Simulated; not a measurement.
## ZnS: single-point calculation

ZnS (4 atoms in the cell), computed with DFT PBEsol, scalar-relativistic, plane waves, PAW, no spin polarisation.

The structure derives from an entry of the Crystallography Open Database.

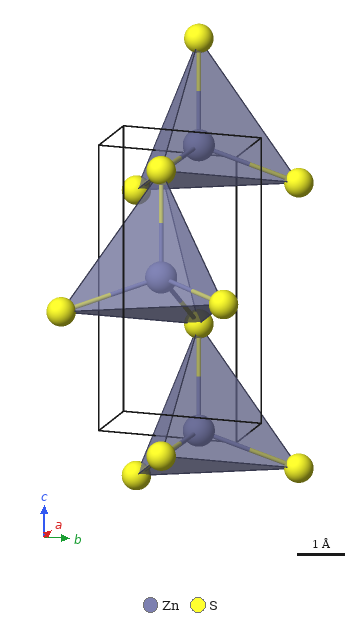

*The input geometry (polyhedral view of the cell of the calculation, seen at an oblique angle; polyhedra are completed across the faces of the cell).*

The input
```yaml
crystal:
  lattice:
    - [3.7815892047, 0.0, 0.0]
    - [-1.8907946024, 3.274952318, 0.0]
    - [0.0, 0.0, 6.2089530274]
  atoms:
    - { symbol: Zn, position: [0.3333333333, 0.6666666667, 0.0054427925] }
    - { symbol: Zn, position: [0.6666666667, 0.3333333333, 0.5054427925] }
    - { symbol: S, position: [0.3333333333, 0.6666666667, 0.3795572075] }
    - { symbol: S, position: [0.6666666667, 0.3333333333, 0.8795572075] }
basis:
  ecutwfc: 420
kpoints:
  mp_grid: { grid: [9, 9, 6] }
  band_path: { path: [VBM, CBM], npoints: 2 }
hamiltonian:
  xc: pbesol
scf:
  occupations: { method: gaussian, width: 0.02 }
output:
  forces: true
  stress: true
  eigenvalues: true
  write_density: true
  write_potential: true
  elf: true
  volumetric_format: npy
```

Machine: 2 threads of Intel Xeon (Sapphire Rapids), 32 GiB of memory available, shared host.

Launched with:
```bash
dft run input.yaml --threads 2 --pin off --max-ram 5120MiB --backend cpu --events-out ev --progress --plain --runs-dir out
```

Output
```
Engine: dft, x86_64-unknown-linux-gnu
Pseudopotentials: kind: paw
Pseudopotential: Zn, paw, valence charge 12, recommended cutoff 420 eV (normal), Zn.paw
Pseudopotential: S, paw, valence charge 6, recommended cutoff 420 eV (normal), S.paw
Functional definition: PBEsol
  exchange = pbesol_x
  correlation = pbesol_c
Crystal: 4 atoms, lattice volume = 76.895 Å³
Basis set: ecut = 420 eV, 1521 PW (Γ), exchange–correlation on 54×54×90 points (8 copies of the dense FFT grid, shifted against one another)
Bands: 22, of which v1, the nominal top of the filled ones, is band 18 counted from 1 (17 counted from 0)
Symmetry: 12 space group operations
Space group: P63mc (ITA 186), of the structure as read, at distance tolerance 4.3e-5 Å
k-points: 48 of 486 (time reversal used)
Non-local potential: Zn, projectors of the file, l = 0: 2, l = 1: 2, l = 2: 3, l = 3: 1
Non-local potential: S, projectors of the file, l = 0: 2, l = 1: 2, l = 2: 2
PAW form: soft (Blöchl's): semilocal exchange-correlation on the pseudo side does not see the compensation charge
PAW frozen core: Zn, regenerated for the run's functional, and the local potential with it (the file was generated under x = pbe(κ = 0.804, μ = 0.2195149727645171), c = pbe(β = 0.06672455060314922))
PAW frozen core: S, regenerated for the run's functional, and the local potential with it (the file was generated under x = pbe(κ = 0.804, μ = 0.2195149727645171), c = pbe(β = 0.06672455060314922))
PAW one-centre angular grid: Zn, 590 points (default); XC on 64 Gauss nodes
PAW one-centre angular grid: S, 110 points (default); XC on 64 Gauss nodes
Initial density: superposition of atomic densities (neutral atoms: chi_scale 0, normalization atom), corrected by the library's trained network
Initial wavefunctions: pseudopotential atomic-orbital guess
Functional: x = pbesol(κ = 0.804, μ = 0.12345679012345678), c = pbesol(β = 0.046)
SCF iter   1: F=—  HF=-8334.878473 eV  |F-HF|=—  |Δ(HF+E_count)|=         —  Δρ=5.42e-3  dr2=2.56e-2  ethr=1.77e-3  ⟨swp⟩=6.1  Hψ=5183  notcnv=0
preconditioner: auto → Resta (q_TF=auto, 2.404 Å⁻¹)  ε∞=6.7  [insulator: Δε(μ)=2.104 eV  Ē_g=10.645 eV  σ=0.020 eV  W_gap=1.00  n_scr=22 (ndim 8)  ℏωp=25.4 eV  f_vac=0.035  D(μ)=0.00/eV (n_scr^D=0)  ε∞_Penn≈6.7]
SCF iter   2: F=—  HF=-8334.872044 eV  |F-HF|=—  |Δ(HF+E_count)|=   6.43e-3  Δρ=2.03e-3  dr2=5.38e-3  ethr=7.12e-5  ⟨swp⟩=2.7  Hψ=2396  notcnv=0
SCF iter   3: F=—  HF=-8334.871052 eV  |F-HF|=—  |Δ(HF+E_count)|=   9.92e-4  Δρ=1.53e-3  dr2=1.21e-3  ethr=1.50e-5  ⟨swp⟩=2.0  Hψ=2043  notcnv=0
SCF iter   4: F=—  HF=-8334.870576 eV  |F-HF|=—  |Δ(HF+E_count)|=   4.76e-4  Δρ=3.86e-4  dr2=1.13e-4  ethr=3.35e-6  ⟨swp⟩=2.0  Hψ=1887  notcnv=0
SCF iter   5: F=—  HF=-8334.870628 eV  |F-HF|=—  |Δ(HF+E_count)|=   5.18e-5  Δρ=8.28e-5  dr2=8.32e-6  ethr=3.15e-7  ⟨swp⟩=3.0  Hψ=2028  notcnv=0
SCF iter   6: F=—  HF=-8334.870604 eV  |F-HF|=—  |Δ(HF+E_count)|=   2.39e-5  Δρ=3.97e-5  dr2=9.94e-7  ethr=2.31e-8  ⟨swp⟩=2.0  Hψ=1920  notcnv=0
SCF iter   7: F=-8334.870605 eV  HF=-8334.870605 eV  |F-HF|=6.01e-8  |Δ(HF+E_count)|=   9.66e-7  Δρ=6.84e-6  dr2=4.40e-8  ethr=2.78e-10  ⟨swp⟩=6.2  Hψ=7358  notcnv=0
SCF 1 converged in 7 iterations: F = -8334.870605 eV  dr2 = 4.40e-8
  greatest PAW one-centre occupation: 0.983 electrons in one spin orbital (limit 2), on the Zn atom at site 1 (counted from 0), in its partial waves of l = 2
NSCF: frozen V_eff on 28 k-points
NSCF: frozen V_eff on 28 k-points
NSCF: frozen V_eff on 17 k-points
NSCF: frozen V_eff on 3 k-points
NSCF: frozen V_eff on 3 k-points
NSCF: frozen V_eff on 3 k-points
NSCF: frozen V_eff on 3 k-points
NSCF: frozen V_eff on 3 k-points
NSCF: frozen V_eff on 3 k-points
SCF converged after 7 iterations
Free energy (F): -8334.870605 eV
Harris-Foulkes:  -8334.870605 eV  (|F-HF|=6.01e-8)
Internal energy: -8334.870605 eV  (E = F + TS)
E sigma→0 (E₀):  -8334.870605 eV
Fermi energy:    7.125735 eV
--- Per-component energies (eV) ---
  E_band       = 14.395229
  E_kinetic    = 477.332807
  E_local      = -4055.567496  (includes V_loc(G=0)·N_el)
  E_nonlocal   = 1287.795937
  E_hartree    = 1693.749819
  E_xc         = -464.261323
  E_vxc        = -280.675250  (∫ρ·V_xc dr)
  E_paw        = -4750.127326  (= ΣΔE_a)
  E_vpaw       = -801.998103  (= ΣTr[D̂ρ^β])
  E_aug_tail   = -0.000740  (compensation charges beyond the density's cutoff)
  E_ewald      = -2525.510892
  E_core_change = 1.718608  (= ΣΔE_core)
  E_smearing   = -0.000000  (= −TS)
  E_closure    = 0.000000  (closes the sum)
  Σ components = -8334.870605   (vs F -8334.870605, Δ=0.00e0)
--- Forces (eV/Å), atoms counted from 1 ---
  atom   1  Zn    -0.00000000    -0.00000000     0.00023905
  atom   2  Zn     0.00000000     0.00000000     0.00023905
  atom   3  S     -0.00000000    -0.00000000    -0.00022939
  atom   4  S      0.00000000     0.00000000    -0.00022939
  max |Σ_I F_I| component: 1.93e-5 eV/Å
--- Stress (GPa, compression-positive) ---
        0.016710       0.000000      -0.000000
        0.000000       0.016710       0.000000
       -0.000000       0.000000      -0.018497
  P = ⅓ Tr σ = 0.0050 GPa (0.050 kbar)
--- Band table (eV; the first three rows and the last of 48) ---
  k-point 0: bands = ["-7.3191", "-6.3225", "-0.4425", "-0.4259", "-0.4259", "-0.3401", "-0.3401", "0.0414", "0.0414", "0.1247", "0.1247", "0.2669", "0.4983", "5.1121", "5.1121", "5.9577", "6.0486", "6.0486", "8.2028", "9.0706", "12.2224", "12.2224"]
  k-point 1: bands = ["-7.2625", "-6.4024", "-0.4482", "-0.4222", "-0.4222", "-0.3480", "-0.3480", "-0.0841", "0.0486", "0.0486", "0.1209", "0.1209", "1.0878", "5.1696", "5.1696", "5.3548", "5.9797", "5.9797", "8.7265", "9.1408", "12.2618", "12.2618"]
  k-point 2: bands = ["-7.1021", "-6.6089", "-0.4547", "-0.4105", "-0.4105", "-0.3679", "-0.3679", "-0.3278", "0.0671", "0.0671", "0.1089", "0.1089", "1.9983", "4.2428", "5.3299", "5.3299", "5.7965", "5.7965", "9.3341", "9.4263", "12.1680", "12.4052"]
  k-point 47: bands = ["-6.0559", "-6.0559", "-0.3095", "-0.3095", "-0.2644", "-0.2644", "-0.0400", "-0.0400", "0.0411", "0.0411", "0.4377", "0.4377", "1.1436", "1.1436", "2.8455", "2.8455", "4.6246", "4.6246", "10.4478", "10.4478", "12.2072", "12.2072"]
```

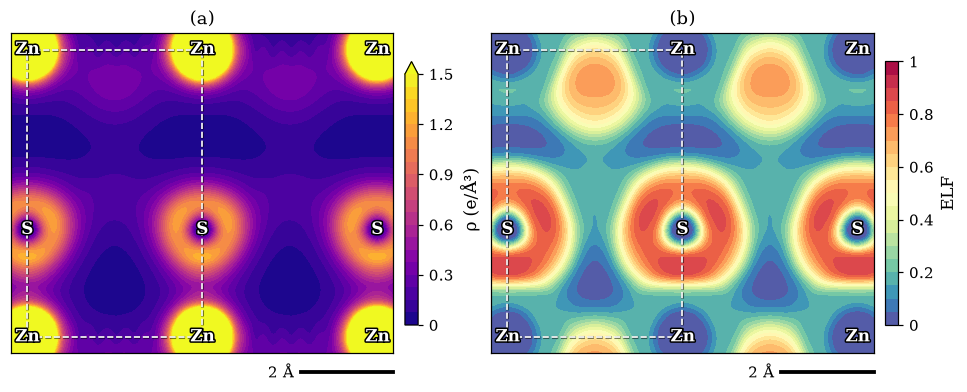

*(a) valence charge density (pseudo); (b) electron localisation function on the (010) plane of the conventional cell.*

Atoms in the plane: Zn and S. Zn–S (2.32 Å): ρ at the midpoint is about 0.5 e/Å³; the ELF is about 0.55 at the midpoint. Away from the nuclei the density in this plane falls to 0.03 e/Å³ at its lowest. The fields are those of the smooth PAW valence density.

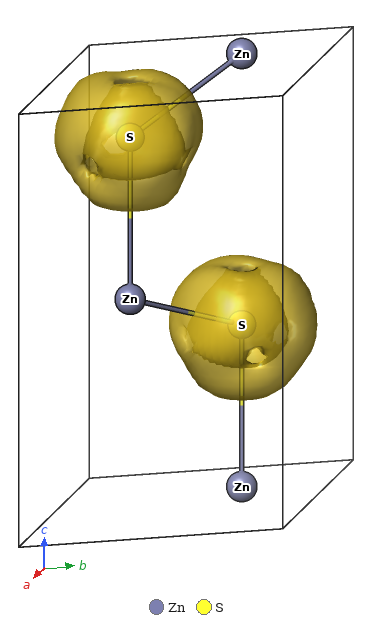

*Isosurface of the electron localisation function at 0.8 (yellow), seen slightly off an axis. Only the valence region is drawn (cores and ρ < 0.01 e/Å³ removed). Sticks mark near contacts. The outline is the cell set on symmetry axes.*

Profiles from the grid: Zn–S (2.32 Å): the ELF is about 0.55 at the midpoint.

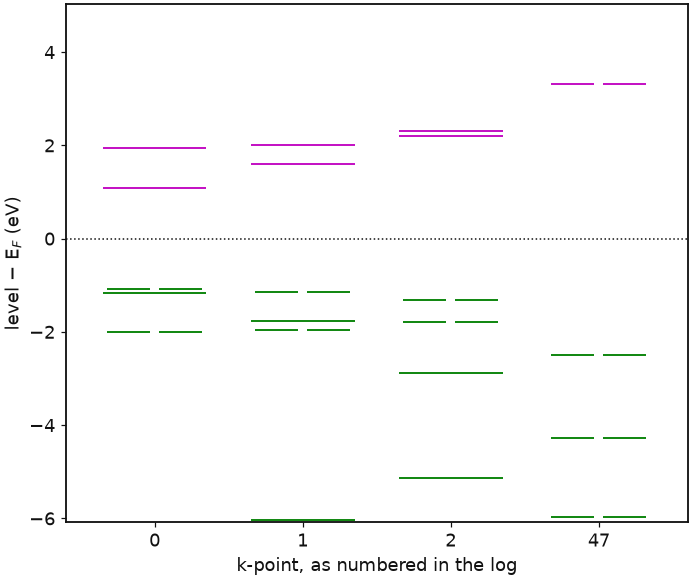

*Kohn–Sham levels near the Fermi level (dotted) at the few k-points that the log prints; levels within 0.02 eV of each other stand side by side.*

Among these points the highest filled and lowest empty levels are 2.15 eV apart, which is the gap on the mesh.

Results in brief

| quantity | value |
| --- | --- |
| outcome | converged |
| space group (tolerance 0.01 Å) | P6₃mc (186) |
| electrons treated | 36 |
| free energy | −8334.8706 eV |
| Fermi energy | 7.126 eV |
| gap on the k-point mesh | 2.15 eV |
| gap on the band path | 2.15 eV |
| pressure | 0.00 GPa |
| largest force (length of the vector) | under 0.001 eV/Å |
| wall time | 5 s (CPU time 9.6 s) |
| peak memory | 0.42 GiB |
